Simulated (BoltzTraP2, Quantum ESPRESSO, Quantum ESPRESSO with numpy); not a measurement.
# BN: band edges, effective masses and transport, part 4 of 4

How do electrons and holes move in BN? Find the band edges, their curvature and the transport coefficients against doping.

Quantum ESPRESSO 7.5; DFT LDA, scalar-relativistic, plane waves, PseudoDojo norm-conserving pseudopotentials.

So far, gap on the ground-state mesh (eV): step 2 (a first look on a coarse mesh) 4.41; step 3 (ground state) 4.41.

**6. Boltzmann transport at constant relaxation time**

The bands are interpolated by star functions and summed on a fine mesh. With rigid bands and one relaxation time τ, the Seebeck coefficient is free of τ and the conductivities scale with it.

This step: DFT LDA, scalar-relativistic, plane waves, PseudoDojo norm-conserving pseudopotentials (Quantum ESPRESSO with numpy post-processing).

Numbers from this step:

* hole density-of-states mass at 300 K: 1.88 m_e, all valleys
* electron density-of-states mass at 300 K: 0.89 m_e, all valleys; rough where light
* gap used: 4.407 eV

Rigid bands, constant relaxation time; rows that the mesh does not resolve are left out; x, y and z agree. Transport, by row, the first 40 of 48 rows:

| T (K) | doping (cm^-3, + holes) | mu - E_VBM (eV) | S x (uV/K) | sigma/tau x (1/(Ω m s)) | kappa_e/tau x (W/(m K s)) | S² sigma/tau x (W/(m K² s)) | R_H, B along z (cm³/C) | Lorenz number (1e-8 V²/K²) | conductivity mass (m_e) | minority/majority carriers | mean S with tau ~ 1/DOS (uV/K) |
| --- | --- | --- | --- | --- | --- | --- | --- | --- | --- | --- | --- |
| 300 | -1.00e21 | 4.791 | -27.9 | 6.59e19 | 4.77e14 | 5.12e10 | -0.00574 | 2.41 | 0.428 | 2.10e-82 | -16.4 |
| 300 | -3.00e20 | 4.58 | -60.7 | 2.10e19 | 1.43e14 | 7.75e10 | -0.0191 | 2.26 | 0.402 | 2.50e-78 | -39.3 |
| 300 | -1.00e20 | 4.485 | -117.6 | 6.99e18 | 4.40e13 | 9.66e10 | -0.0575 | 2.1 | 0.403 | 2.90e-76 | -85.3 |
| 300 | -3.00e19 | 4.428 | -201.5 | 2.09e18 | 1.24e13 | 8.48e10 | -0.193 | 1.98 | 0.405 | 8.90e-75 | -159.7 |
| 300 | -1.00e19 | 4.391 | -288.8 | 6.97e17 | 4.04e12 | 5.81e10 | -0.582 | 1.93 | 0.404 | 1.10e-73 | -242.7 |
| 300 | -3.00e18 | 4.357 | -389.6 | 2.09e17 | 1.20e12 | 3.18e10 | -1.94 | 1.92 | 0.404 | 1.40e-72 | -341.9 |
| 300 | -1.00e18 | 4.328 | -483.5 | 6.98e16 | 4.00e11 | 1.63e10 | -5.83 | 1.91 | 0.404 | 1.30e-71 | -435.2 |
| 300 | -1.00e17 | 4.268 | -681.5 | 6.98e15 | 3.99e10 | 3.24e9 | -58.3 | 1.91 | 0.404 | 1.30e-69 | -633.1 |
| 300 | 1.00e17 | 0.1672 | 803.3 | 4.55e15 | 2.61e10 | 2.94e9 | 52.9 | 1.91 | 0.619 | 1.30e-69 | 722.4 |
| 300 | 1.00e18 | 0.1076 | 605 | 4.55e16 | 2.61e11 | 1.67e10 | 5.28 | 1.91 | 0.619 | 1.30e-71 | 524.3 |
| 300 | 3.00e18 | 0.079 | 510.6 | 1.37e17 | 7.83e11 | 3.56e10 | 1.76 | 1.91 | 0.619 | 1.40e-72 | 430.4 |
| 300 | 1.00e19 | 0.0471 | 407.9 | 4.56e17 | 2.60e12 | 7.59e10 | 0.525 | 1.9 | 0.618 | 1.20e-73 | 329.4 |
| 300 | 3.00e19 | 0.0165 | 316 | 1.37e18 | 7.73e12 | 1.37e11 | 0.173 | 1.88 | 0.617 | 1.20e-74 | 242.3 |
| 300 | 1.00e20 | -0.0214 | 219.4 | 4.58e18 | 2.53e13 | 2.20e11 | 0.0502 | 1.84 | 0.616 | 8.70e-76 | 162.9 |
| 300 | 3.00e20 | -0.0669 | 135.9 | 1.36e19 | 7.70e13 | 2.52e11 | 0.0159 | 1.88 | 0.62 | 5.00e-77 | 108.5 |
| 300 | 1.00e21 | -0.1584 | 61.5 | 4.35e19 | 2.90e14 | 1.64e11 | 0.00452 | 2.23 | 0.648 | 4.30e-79 | 43 |
| 600 | -1.00e21 | 4.786 | -54.8 | 6.57e19 | 9.15e14 | 1.97e11 | -0.00574 | 2.32 | 0.429 | 1.40e-41 | -33.5 |
| 600 | -3.00e20 | 4.568 | -111.4 | 2.08e19 | 2.59e14 | 2.58e11 | -0.0191 | 2.08 | 0.407 | 3.10e-39 | -78.3 |
| 600 | -1.00e20 | 4.459 | -188.1 | 6.97e18 | 8.07e13 | 2.46e11 | -0.0574 | 1.93 | 0.404 | 7.70e-38 | -147.7 |
| 600 | -3.00e19 | 4.378 | -284.4 | 2.09e18 | 2.34e13 | 1.69e11 | -0.192 | 1.87 | 0.404 | 1.20e-36 | -239.4 |
| 600 | -1.00e19 | 4.315 | -376.7 | 6.97e17 | 7.72e12 | 9.89e10 | -0.576 | 1.85 | 0.404 | 1.20e-35 | -330.1 |
| 600 | -3.00e18 | 4.251 | -479.6 | 2.09e17 | 2.31e12 | 4.81e10 | -1.92 | 1.84 | 0.404 | 1.40e-34 | -432.4 |
| 600 | -1.00e18 | 4.194 | -574.1 | 6.97e16 | 7.68e11 | 2.30e10 | -5.77 | 1.84 | 0.404 | 1.30e-33 | -526.6 |
| 600 | -1.00e17 | 4.074 | -772.4 | 6.97e15 | 7.68e10 | 4.16e9 | -57.7 | 1.84 | 0.404 | 1.30e-31 | -724.8 |
| 600 | 1.00e17 | 0.3977 | 887.2 | 4.45e15 | 4.51e10 | 3.50e9 | 48.2 | 1.69 | 0.634 | 1.30e-31 | 838 |
| 600 | 1.00e18 | 0.2786 | 688.8 | 4.45e16 | 4.51e11 | 2.11e10 | 4.82 | 1.69 | 0.634 | 1.30e-33 | 639.7 |
| 600 | 3.00e18 | 0.2216 | 594.2 | 1.33e17 | 1.35e12 | 4.71e10 | 1.6 | 1.69 | 0.634 | 1.50e-34 | 545.2 |
| 600 | 1.00e19 | 0.1589 | 490.6 | 4.45e17 | 4.51e12 | 1.07e11 | 0.481 | 1.69 | 0.634 | 1.30e-35 | 442.1 |
| 600 | 3.00e19 | 0.1007 | 396.4 | 1.33e18 | 1.36e13 | 2.09e11 | 0.16 | 1.7 | 0.634 | 1.40e-36 | 349.3 |
| 600 | 1.00e20 | 0.0337 | 294.2 | 4.43e18 | 4.57e13 | 3.83e11 | 0.0476 | 1.72 | 0.636 | 1.10e-37 | 251.2 |
| 600 | 3.00e20 | -0.0367 | 203.5 | 1.32e19 | 1.41e14 | 5.46e11 | 0.0156 | 1.78 | 0.641 | 9.80e-39 | 168.1 |
| 600 | 1.00e21 | -0.1465 | 114.3 | 4.24e19 | 5.13e14 | 5.54e11 | 0.00456 | 2.01 | 0.664 | 3.50e-40 | 85.3 |
| 900 | -1.00e21 | 4.776 | -80.4 | 6.52e19 | 1.30e15 | 4.21e11 | -0.00574 | 2.22 | 0.432 | 7.60e-28 | -51.5 |
| 900 | -3.00e20 | 4.547 | -151 | 2.05e19 | 3.67e14 | 4.67e11 | -0.0191 | 1.99 | 0.413 | 4.90e-26 | -112 |
| 900 | -1.00e20 | 4.418 | -234.6 | 6.89e18 | 1.17e14 | 3.79e11 | -0.0575 | 1.88 | 0.409 | 7.70e-25 | -190.7 |
| 900 | -3.00e19 | 4.309 | -334.2 | 2.07e18 | 3.42e13 | 2.31e11 | -0.192 | 1.84 | 0.408 | 1.10e-23 | -287.8 |
| 900 | -1.00e19 | 4.219 | -427.7 | 6.91e17 | 1.13e13 | 1.26e11 | -0.575 | 1.82 | 0.408 | 1.00e-22 | -380.4 |
| 900 | -3.00e18 | 4.124 | -531 | 2.07e17 | 3.39e12 | 5.85e10 | -1.92 | 1.82 | 0.408 | 1.10e-21 | -483.4 |
| 900 | -1.00e18 | 4.038 | -625.6 | 6.91e16 | 1.13e12 | 2.70e10 | -5.75 | 1.82 | 0.408 | 1.00e-20 | -577.9 |
| 900 | -1.00e17 | 3.86 | -823.9 | 6.91e15 | 1.13e11 | 4.69e9 | -57.5 | 1.82 | 0.408 | 1.00e-18 | -776.2 |

Mean of the diagonal. The Seebeck coefficient by p-type doping:

| p-type doping (cm^-3) | 300 K (μV/K) | 600 K (μV/K) | 900 K (μV/K) |
| --- | --- | --- | --- |
| 1.0e17 | 803 | 887 | 935 |
| 1.0e18 | 605 | 689 | 736 |
| 3.0e18 | 511 | 594 | 642 |
| 1.0e19 | 408 | 491 | 538 |
| 3.0e19 | 316 | 396 | 444 |
| 1.0e20 | 219 | 294 | 341 |
| 3.0e20 | 136 | 204 | 249 |
| 1.0e21 | 61.5 | 114 | 154 |

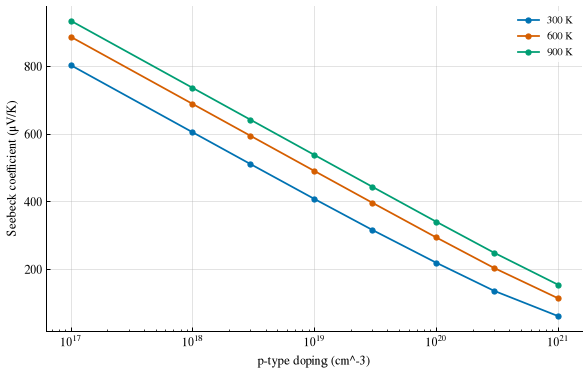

Seebeck coefficient, plotted against p-type doping.

Density of states against energy, zero at the valence-band maximum; read off at these points:

| energy (eV) | density of states (states/eV/cell) |
| --- | --- |
| -1.5 | 0.466 |
| -1.0 | 0.334 |
| -0.5 | 0.204 |
| 0.0 | 0.008 |
| 0.5 | 0 |
| 1.0 | 0 |
| 1.5 | 0 |
| 2.0 | 0 |
| 2.5 | 0 |
| 3.0 | 0 |
| 3.5 | 0 |
| 4.0 | 0 |
| 4.5 | 0.024 |
| 5.0 | 0.0645 |
| 5.5 | 0.108 |

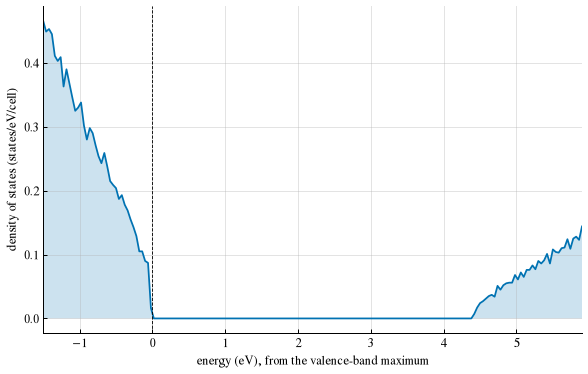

Density of states against energy.

Settings: bands on 24×24×24 points, 2526 star functions (5 a point), sums on 120×120×120; no shift of the gap.

The thermal density-of-states mass of electrons, 0.89 mₑ, agrees with 0.91 mₑ from the curvature and the valley count.

**7. Results**

```
gap                                                      : 4.407 eV, indirect
valence-band maximum                                     : Γ
conduction-band minimum                                  : X
electron masses (mₑ)                                     : 0.301, 0.301, 0.911
electron valleys                                         : 3
hole masses along [100], from the top branch down (mₑ)   : 0.527, 0.527, 0.521
hole masses along [111], from the top branch down (mₑ)   : 1.25, 1.25, 0.243
Seebeck coefficient at 300 K, n-type 1e19 cm⁻³ (x, y, z) : -289, -289, -289 µV/K
Seebeck coefficient at 300 K, p-type 1e19 cm⁻³ (x, y, z) : 408, 408, 408 µV/K
```

In words: BN has an indirect gap of 4.41 eV at this level, from Γ to X, with conductivity masses of 0.39 mₑ (from the curvature) for electrons and 0.62 mₑ (thermal average) for holes. The conduction valley is strongly anisotropic: its heaviest mass is 3.0 times its lightest. The valence top is 3-fold degenerate, so holes have several branches whose masses depend on direction. At 1e20 cm⁻³ and 300 K the power factor over τ is larger for holes, by a factor of 2.3; equal relaxation times are assumed, which favours heavy bands. Between 1e17 and 1e18 cm⁻³ the Seebeck coefficient of holes falls by 198 µV/K, the (k/e) ln 10 = 198 µV/K a decade of a non-degenerate gas. Semilocal functionals usually give gaps that are too small, and light masses that are too light along with them. Without spin–orbit coupling the valence top is threefold; the coupling would split off one band and change the heavy-hole masses.

Measured cost of this study's runs, whether or not they are used above (Quantum ESPRESSO's pw.x, LDA, BN, 2 atoms, cutoff 84 Ry), all on 8 MPI ranks of Arm Neoverse V2, shared host:

| run | k-mesh | dense mesh | wall time |
| --- | --- | --- | --- |
| SCF | 8×8×8 | – | 1.1 s |
| SCF | 12×12×12 | – | 2.2 s |
| states at fixed density | 24×24×24 | 24×24×24 | 5.2 s |
| bands at fixed density | – | – | 2.2 s |

Each time is that of one step. Some steps read the files of earlier runs, which need not all be listed here.

[Launcher and loader lines and one remark on files are left out of these logs.]

[Logs are printed without paths, hosts, clocks, repeated set-up lines and the standing remarks that a program may print on its own settings, such as how far it seeks lower states.]

[Hosts, paths, dates, database ids (printed as entryN), source tags and the programs' standing remarks are cut or masked in the printed files.]
